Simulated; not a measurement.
# Ionising nickel step by step, Ni to Ni⁷⁺

Aim: the successive ionisation energies of nickel, each ion in the ground configuration that NIST lists, set against the tabulated values. Each value is a difference of total energies (Δ-SCF).

The numbers are computed with a radial shooting solver on a logarithmic mesh, Libxc functionals (scalar-relativistic Kohn-Sham, r2SCAN, spin-unpolarised, spherical densities, finite nucleus), except any that are marked as measured or tabulated.

### Step 1. The atom as given

* element: nickel (Z = 28)
* charges: 0 to 7
* first configuration: [Ar] 3d8 4s2
* last configuration: [Ar] 3d3

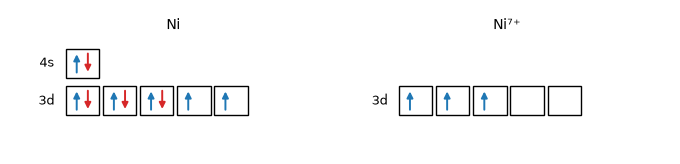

The shells outside the core, filled by Hund's rule for the drawing.

### Step 2. Ni, [Ar] 3d8 4s2

The run's settings:

```text
Z 28
configuration [Ar] 3d8 4s2
relativity scalar-relativistic
functional r2scan,r2scan
spin unpolarised
nucleus finite rms 3.7757 fm
c 137.035999084
```

### Step 3. Ni⁺, [Ar] 3d9

Changes since step 2:

```diff
@@ -1,3 +1,3 @@
 Z 28
-configuration [Ar] 3d8 4s2
+configuration [Ar] 3d9
 relativity scalar-relativistic
```

### Step 4. Ni²⁺, [Ar] 3d8

Changes since step 3:

```diff
@@ -1,3 +1,3 @@
 Z 28
-configuration [Ar] 3d9
+configuration [Ar] 3d8
 relativity scalar-relativistic
```

### Step 5. Ni³⁺, [Ar] 3d7

Changes since step 4:

```diff
@@ -1,3 +1,3 @@
 Z 28
-configuration [Ar] 3d8
+configuration [Ar] 3d7
 relativity scalar-relativistic
```

### Step 6. Ni⁴⁺, [Ar] 3d6

Changes since step 5:

```diff
@@ -1,3 +1,3 @@
 Z 28
-configuration [Ar] 3d7
+configuration [Ar] 3d6
 relativity scalar-relativistic
```

### Step 7. Ni⁵⁺, [Ar] 3d5

Changes since step 6:

```diff
@@ -1,3 +1,3 @@
 Z 28
-configuration [Ar] 3d6
+configuration [Ar] 3d5 4s0 4p0
 relativity scalar-relativistic
```

### Step 8. Ni⁶⁺, [Ar] 3d4

Changes since step 7:

```diff
@@ -1,3 +1,3 @@
 Z 28
-configuration [Ar] 3d5 4s0 4p0
+configuration [Ar] 3d4
 relativity scalar-relativistic
```

### Step 9. Ni⁷⁺, [Ar] 3d3

Changes since step 8:

```diff
@@ -1,3 +1,3 @@
 Z 28
-configuration [Ar] 3d4
+configuration [Ar] 3d3
 relativity scalar-relativistic
```

Q: Predict the outcome of this session. Wanted: for each run, species; configuration; Δ-SCF; −ε(HOMO); NIST; error.

The runs gave:

| species | configuration | Δ-SCF (eV) | −ε(HOMO) (eV) | NIST (eV) | error (%) |
| --- | --- | --- | --- | --- | --- |
| Ni | [Ar] 3d8 4s2 | 5.976 | 5.873 | 7.640 (exp.) | -21.8 |
| Ni⁺ | [Ar] 3d9 | 20.343 | 12.893 | 18.169 (exp.) | +12.0 |
| Ni²⁺ | [Ar] 3d8 | 37.538 | 28.405 | 35.19 (exp.) | +6.7 |
| Ni³⁺ | [Ar] 3d7 | 57.653 | 47.158 | 54.9 (semi-emp.) | +5.0 |
| Ni⁴⁺ | [Ar] 3d6 | 80.232 | 68.565 | 76.1 (semi-emp.) | +5.5 |
| Ni⁵⁺ | [Ar] 3d5 | 104.99 | 92.274 | 108 (semi-emp.) | -2.8 |
| Ni⁶⁺ | [Ar] 3d4 | 131.74 | 118.06 | 132 (theory) | -0.2 |

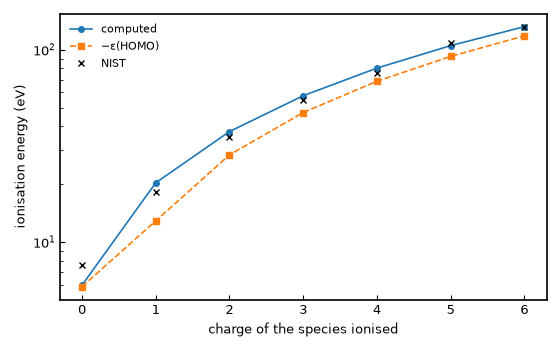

Ionisation energy against charge, on a logarithmic scale.

Reference values: NIST Atomic Spectra Database (exp. measured, semi-emp. semi-empirical, theory a theoretical value adopted there). The steepest step, after dividing by the final charge, comes at Ni⁺ in [Ar] 3d9, where the value goes from 5.976 to 20.343 eV. There the highest level belongs to another shell. Against the measured or semi-empirical entries the Δ-SCF values err by +0.8 % on average (signed), at worst -21.8 % (Ni). Minus the highest eigenvalue gives 63 to 98 % of the Δ-SCF value along the ladder. Spin polarisation and multiplet splitting are left out, so open shells lie too high by an amount that depends on their filling.

**Sources of the measured values.**

From NIST Atomic Spectra Database: ionisation energy of Ni 7.63988 eV; ionisation energy of Ni⁺ 18.1688 eV; ionisation energy of Ni²⁺ 35.187 ± 0.019 eV.

Time and hardware: 8 timed runs behind this took 0.07 to 3.5 s of wall time each (median 0.08 s), on one thread (processor not recorded).
